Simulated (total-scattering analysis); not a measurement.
# S(Q) of disordered CdS

Disordered CdS at 1200 K, in a periodic box of 1000 atoms; classical molecular dynamics, Stillinger-Weber II-VI potential (Zhou et al., Phys. Rev. B 88, 085309 (2013)). The density is 4.28 g/cm³. All curves are averages over 8.0 ps. How it was made: 1000 atoms placed at random at 5.1 g/cm³, melted at 2600 K for 8 ps, cooled at 100 K/ps.

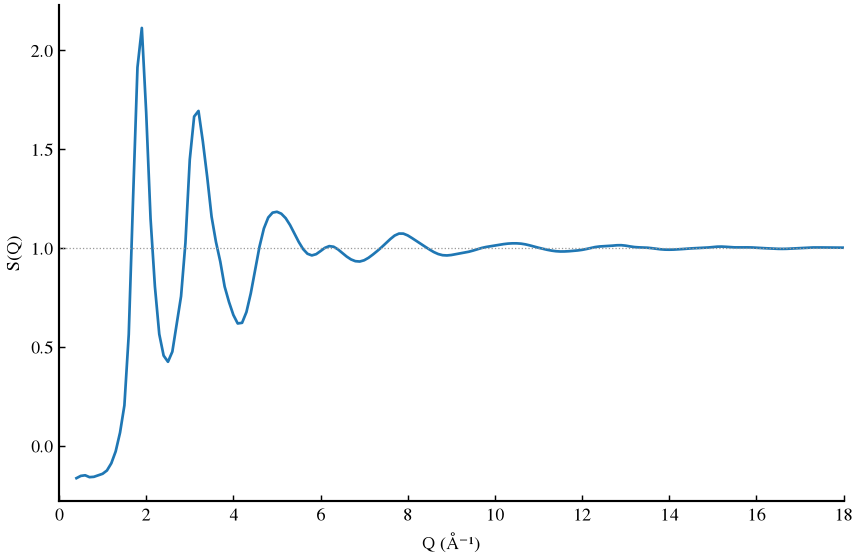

The highest peak, about 2.1, stands at 1.88 Å⁻¹. The curve is the one for X-rays. Further peaks follow at 3.2 and 5.0 Å⁻¹, lower and lower as S(Q) settles to 1. S(Q) may fall below zero in this (Faber–Ziman) form, because a smooth part from the difference between the atoms, ⟨f²⟩ − ⟨f⟩², is taken off first.

Unless a measurement is named, the values are calculated.

Measured cost: 1.7 min on 1 thread of Intel Xeon 6975P-C (Granite Rapids), shared host (LAMMPS, dynamics of 71200 steps in all, CdS, 1000 atoms).
